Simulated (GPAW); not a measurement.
# Collinear magnetic orders of VBr3 with GPAW

Wanted: the moments of VBr3 and the energy of each order that was tried.

Method: PBE with U = 3.2 eV on V d; plane waves with GPAW's PAW setups, scalar-relativistic, in GPAW 26.7.0.

### Step 1. The starting structure

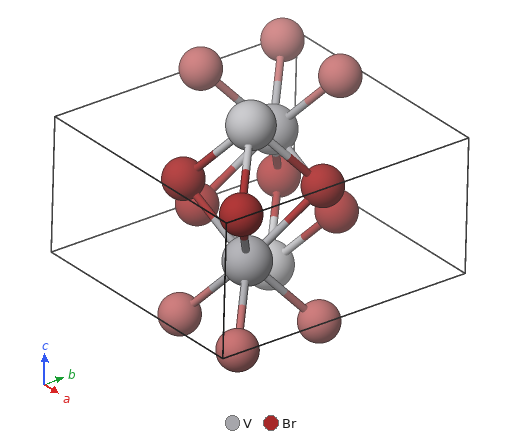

Start, viewed slightly off an axis; vanadium grey, bromine red. Some periodic images of atoms are drawn too.

The cell comes from a database of computed structures and need not be the stable phase.

### Step 2. Order 1, typed as ferro ++

The parallel start comes first: it fits the smallest cell, keeps the most symmetry and shows whether parallel moments form. A Hubbard U of customary size acts on the open shell; it was not fitted to this crystal.

Input file order1.py:

```python
import json
import numpy as np
from ase import Atoms
from ase.parallel import paropen, parprint
from gpaw import GPAW

atoms = Atoms(['V', 'V', 'Br', 'Br', 'Br', 'Br', 'Br', 'Br'],
    cell=[[9.9426836, 0.0, 0.0],
         [-4.9713418, 8.61061658, 0.0],
         [0.0, 0.0, 3.363495]],
    scaled_positions=[[0.66666667, 0.33333333, 0.25],
         [0.33333333, 0.66666667, 0.75],
         [0.44195, 0.220975, 0.75],
         [0.779025, 0.220975, 0.75],
         [0.779025, 0.55805, 0.75],
         [0.55805, 0.779025, 0.25],
         [0.220975, 0.779025, 0.25],
         [0.220975, 0.44195, 0.25]],
    pbc=True,
    magmoms=[2.0, 2.0, 0.0, 0.0, 0.0, 0.0, 0.0, 0.0])
atoms.calc = GPAW(mode={'name': 'pw', 'ecut': 550},
    xc='PBE',
    kpts={'size': (4, 4, 8), 'gamma': True},
    occupations={'name': 'fermi-dirac', 'width': 0.05},
    convergence={'density': 1e-05, 'energy': 1e-05},
    maxiter=200,
    setups={'V': ':d,3.2'},
    symmetry={'tolerance': 1e-4},
    txt='order1.txt')
e = atoms.get_potential_energy(force_consistent=True)
res = {'free_energy': e, 'energy_sigma0': atoms.get_potential_energy(), 'fermi_energy': atoms.calc.get_fermi_level()}
res['moments'] = atoms.get_magnetic_moments().tolist()
res['total'] = atoms.get_magnetic_moment()
parprint('site moments (muB):', np.round(res['moments'], 3))
parprint(f"total moment: {res['total']:.3f} muB")
parprint(f'free energy: {e:.6f} eV')
atoms.calc.write('order1.gpw')
with paropen('results.json', 'w') as f:
    json.dump(res, f)
```

Started as:

```sh
> OMP_NUM_THREADS=1 mpirun -n 4 gpaw python order1.py > order1.log
```

What it wrote:

```text
site moments (muB): [ 2.122  2.122 -0.1   -0.1   -0.1   -0.1   -0.1   -0.1  ]
total moment: 4.000 muB
free energy: -29.078589 eV

--- order1.txt ---
Input parameters:
  mode=PW(ecut=550),
  convergence={'density': 1e-05, 'energy': 1e-05},
  kpts=MonkhorstPack(size=(4, 4, 8), gamma=True),
  maxiter=200,
  occupations=Occupations(name='fermi-dirac', width=0.05),
  setups={'V': ':d,3.2'},
  symmetry=Symmetry(tolerance=0.0001),
  xc=XC(name='PBE')

Diagonalizing LCAO Hamiltonian
Converting LCAO to pw mode

             V
                         Br
          Br      BBr      Br
            Br
                        V

Atoms  # Å, Bohr magnetons
|   | symbol |         x |        y |        z |    initial magnetic moments |
|---|--------|-----------|----------|----------|-----------------------------|
| 0 |      V |  4.971342 | 2.870205 | 0.840874 | ( 0.0000,  0.0000,  2.0000) |
| 1 |      V | -0.000000 | 5.740411 | 2.522621 | ( 0.0000,  0.0000,  2.0000) |
| 2 |     Br |  3.295627 | 1.902731 | 2.522621 | ( 0.0000,  0.0000,  0.0000) |
| 3 |     Br |  6.647057 | 1.902731 | 2.522621 | ( 0.0000,  0.0000,  0.0000) |
| 4 |     Br |  4.971342 | 4.805155 | 2.522621 | ( 0.0000,  0.0000,  0.0000) |
| 5 |     Br |  1.675715 | 6.707886 | 0.840874 | ( 0.0000,  0.0000,  0.0000) |
| 6 |     Br | -1.675715 | 6.707886 | 0.840874 | ( 0.0000,  0.0000,  0.0000) |
| 7 |     Br | -0.000000 | 3.805462 | 0.840874 | ( 0.0000,  0.0000,  0.0000) |

Unit cell  # Å
| periodic |         x |        y |        z |  lengths |     angles |
|----------|-----------|----------|----------|----------|------------|
|      yes |  9.942684 | 0.000000 | 0.000000 | 9.942684 |  90.000000 |
|      yes | -4.971342 | 8.610617 | 0.000000 | 9.942684 |  90.000000 |
|      yes |  0.000000 | 0.000000 | 3.363495 | 3.363495 | 120.000000 |

Number of symmetries: 12

BZ-sampling:
  Number of BZ points: 128
  Number of IBZ points: 23

  Monkhorst-Pack size: [4, 4, 8]
  Monkhorst-Pack shift: [0.125, 0.125, 0.0625]

K-points  # in reciprocal-cell coordinates
|     |                                coordinates |     weight |
|-----|--------------------------------------------|------------|
|   0 | (  0.00000000,   0.00000000,   0.00000000) | 0.00781250 |
|   1 | (  0.00000000,   0.00000000,   0.12500000) | 0.01562500 |
|   2 | (  0.00000000,   0.00000000,   0.25000000) | 0.01562500 |
|   3 | (  0.00000000,   0.00000000,   0.37500000) | 0.01562500 |
|   4 | (  0.00000000,   0.00000000,   0.50000000) | 0.00781250 |
|   5 | (  0.25000000,   0.00000000,  -0.37500000) | 0.04687500 |
|   6 | (  0.25000000,   0.00000000,  -0.25000000) | 0.04687500 |
|   7 | (  0.25000000,   0.00000000,  -0.12500000) | 0.04687500 |
|   8 | (  0.25000000,   0.00000000,   0.00000000) | 0.04687500 |
|   9 | (  0.25000000,   0.00000000,   0.12500000) | 0.04687500 |
| ... |                                            |            |
|  22 | (  0.50000000,   0.50000000,   0.50000000) | 0.02343750 |

Plane wave coefficients: 8488
Cutoff: 550.0 eV

Spin-components: 2 (collinear spins)
Bands:           48
Projectors:      42
Spin-degeneracy: 1
Datatype:        complex128

Parallelization:
  kpt:    4
  domain: 1
  band:   1

Density:
  Valence electrons: 68.0
  Components: 2
  Grid points: [54 54 20]
  Charge: 0.0  # |e|

Potential:
  Grid points: [54 54 20]

species:
  V:
    name:    Vanadium
    Z:       23.0
    valence: 13
    core:    10
    charge:  0.0  # [|e|]
    Hubbard: {U: 3.2,  # eV
              l: 2,
              scale: True}
    compensation charges:
      type: gauss
      rc: 0.37  # [Å]
      lmax: 2
    cutoffs:
      filter: 2.14  # [Å]
      core: 0.96  # [Å]
    projectors
    | kind |    occ | energy [eV] | rcut [Å] |
    |------|--------|-------------|----------|
    |   3s |  2.000 |     -70.222 |    1.254 |
    |   4s |  2.000 |      -4.702 |    1.254 |
    |   3p |  6.000 |     -44.043 |    1.281 |
    |   4p |  0.000 |      -1.444 |    1.281 |
    |   3d |  3.000 |      -5.164 |    1.169 |
    |    d |        |      22.047 |    1.169 |

    Using partial waves for V as LCAO basis

  Br:
    name:    Bromine
    Z:       35.0
    valence: 7
    core:    28
    charge:  0.0  # [|e|]
    compensation charges:
      type: gauss
      rc: 0.35  # [Å]
      lmax: 2
    cutoffs:
      filter: 1.98  # [Å]
      core: 2.38  # [Å]
    projectors
    | kind |    occ | energy [eV] | rcut [Å] |
    |------|--------|-------------|----------|
    |   4s |  2.000 |     -20.121 |    1.111 |
    |   4p |  5.000 |      -7.861 |    1.111 |
    |    s |        |       7.091 |    1.111 |
    |    p |        |      19.351 |    1.111 |
    |    d |        |       0.000 |    1.111 |

    Using partial waves for Br as LCAO basis

Reference energy: -477054.477499  # eV

eigensolver:
  PPCG
  Converge bands: occupied
  niter=2

density mixing:
  MSR1-Mixer
  Pratt-step length: 0.05
  Maximum mixing coefficient: 0.75
  Old densities: 10
  SVD Regularization: 0.005
  Good broyden scale: 1.0
  Trust region scale: 1.0
  Backstep threshold: 4.0
  History deletion threshold: 6.0
  Fourier metric: weight=20.0, sigma=0.015

occupation numbers:
  Fermi-Dirac:
    width: 0.0500  # eV

poisson solver:
  ecut: 4400.0  # eV

xc functional:
  name: PBE with 2 nearest neighbor stencil

convergence criteria:
- Maximum integral of absolute [dens]ity change: 1e-05 electrons / valence electron
- Maximum [total energy] change in last 3 cyles: 1e-05 eV / valence electron
- Maximum integral of absolute [eigenst]ate change: 4e-08 eV^2 / valence electron
maximum number of iterations: 200

SCF iterations
|iter     |      energy | eigst |  dens |  magmom |
|---------|-------------|-------|-------|---------|
|iter:   1|       0s |  -27.207879 | +0.19 |       |  +4.0012|
|iter:   2|       8s |  -27.403798 | -1.36 | -1.17 |  +4.0011|
|iter:   3|      16s |  -28.776404 | -0.71 | -1.20 |  +4.0006|
|iter:   4|      23s |  -28.858832 | -1.50 | -1.35 |  +4.0003|
|iter:   5|      31s |  -28.972284 | -1.56 | -1.59 |  +4.0001|
|iter:   6|      39s |  -29.045344 | -2.70 | -1.93 |  +4.0000|
|iter:   7|      46s |  -29.054623 | -3.23 | -2.45 |  +4.0000|
|iter:   8|      54s |  -29.055178 | -4.16 | -2.87 |  +4.0000|
|iter:   9|      62s |  -29.055244c| -4.93 | -3.47 |  +4.0000|
|iter:  10|      70s |  -29.055270c| -5.54 | -3.87 |  +4.0000|
|iter:  11|      78s |  -29.055272c| -6.17 | -4.35 |  +4.0000|
|iter:  12|      86s |  -29.055272c| -6.73 | -4.79 |  +4.0000|
|iter:  13|      93s |  -29.055272c| -7.27 | -5.39c|  +4.0000|
|iter:  14|      98s |  -29.055272c| -7.66c| -6.05c|  +4.0000|

Converged in 14 steps
Energy contributions relative to reference atoms: (reference = -477054.477499)

Energy contributions:
  Kinetic:          44.848950
  Coulomb:         -43.012997
  Zero:              0.058274
  External:          0.000000
  Xc:              -30.926182
  Entropy:          -0.046634
  Spinorbit:         0.000000
  ----------------------------
  Free energy:     -29.078589
  Extrapolated:    -29.055272

dipole moment: (-0.000022, -0.000039, -0.000015)  # |e|*Ang

Total magnetic moment: (0.000000, 0.000000, 4.000000)

Local magnetic moments
|        x |        y |         z |
|----------|----------|-----------|
| 0.000000 | 0.000000 |  2.122125 |  # V    0
| 0.000000 | 0.000000 |  2.122125 |  # V    1
| 0.000000 | 0.000000 | -0.099918 |  # Br   2
| 0.000000 | 0.000000 | -0.099918 |  # Br   3
| 0.000000 | 0.000000 | -0.099918 |  # Br   4
| 0.000000 | 0.000000 | -0.099918 |  # Br   5
| 0.000000 | 0.000000 | -0.099918 |  # Br   6
| 0.000000 | 0.000000 | -0.099918 |  # Br   7

Fermi level: 0.651
Eigenvalues  # (at kpt = [0.000, 0.000, 0.000])
| band index |      eig [eV] | occ [0-1] |      eig [eV] | occ [0-1] |
|------------|---------------|-----------|---------------|-----------|
|          0 |       -64.614 |     1.000 |       -62.390 |     1.000 |
|        ... |               |           |               |           |
|         26 |        -1.406 |     1.000 |        -0.822 |     1.000 |
|         27 |        -1.070 |     1.000 |        -0.791 |     1.000 |
|         28 |        -1.070 |     1.000 |        -0.791 |     1.000 |
|         29 |        -1.047 |     1.000 |        -0.568 |     1.000 |
|         30 |        -1.047 |     1.000 |        -0.457 |     1.000 |
|         31 |        -0.501 |     1.000 |        -0.449 |     1.000 |
|         32 |        -0.382 |     1.000 |         3.012 |     0.000 |
|         33 |        -0.350 |     1.000 |         3.255 |     0.000 |
|         34 |         0.564 |     0.852 |         4.159 |     0.000 |
|         35 |         0.566 |     0.846 |         4.159 |     0.000 |
|         36 |         0.909 |     0.006 |         4.205 |     0.000 |
|         37 |         0.911 |     0.005 |         4.205 |     0.000 |
|         38 |         2.980 |     0.000 |         4.221 |     0.000 |
|         39 |         2.980 |     0.000 |         4.222 |     0.000 |
|         40 |         3.030 |     0.000 |         4.381 |     0.000 |
|         41 |         3.030 |     0.000 |         4.381 |     0.000 |
|        ... |               |           |               |           |
|         47 |         7.887 |     0.000 |         8.119 |     0.000 |

No gap
No difference between direct/indirect transitions
```

Wall time 1.9 min (4 MPI ranks of Intel Xeon Platinum 8259CL at 2.50GHz (Skylake/Cascade Lake), shared host); peak memory 1.6 GiB; 7.5 min of CPU time.

Spin moment in the augmentation sphere by atom:

```csv
atom,spin moment in the augmentation sphere (μB)
V1,2.12
V2,2.12
Br3,-0.10
Br4,-0.10
Br5,-0.10
Br6,-0.10
Br7,-0.10
Br8,-0.10
```

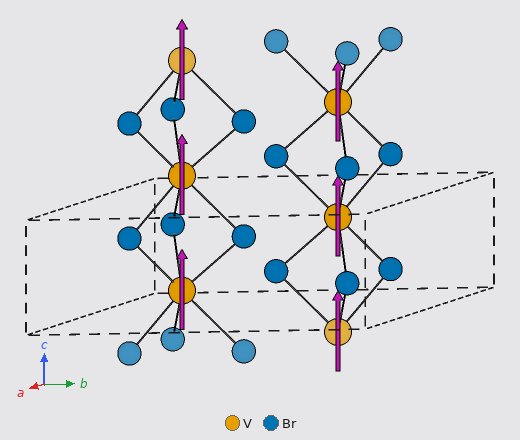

Spin moment in the augmentation sphere as arrows, the longest 2.12 μB. Up and down stand for the sign. Arrows give size and sign along the axis of quantisation, drawn up and down the page. 1×1×2 cells are drawn. Some periodic images of atoms are drawn too.

Read from the output:

```
magnetization : 4 μB
final state   : ferromagnetic
```

After 14 cycles the largest moment stands at 2.12 μB.

[end of part 1 of 2]

[Logs and program files are shortened in this print: banners, set-up blocks, solver, clock and traceback lines can be left out without a mark of their own.]

[Logs are printed without paths, hosts, clocks, repeated set-up lines and the standing remarks that a program may print on its own settings, such as how far it seeks lower states.]

[Hosts, paths, dates, database ids (printed as entryN), source tags and the programs' standing remarks are cut or masked in the printed files.]

[Where a cell is said to come from a database of computed structures, the database is the Materials Project.]
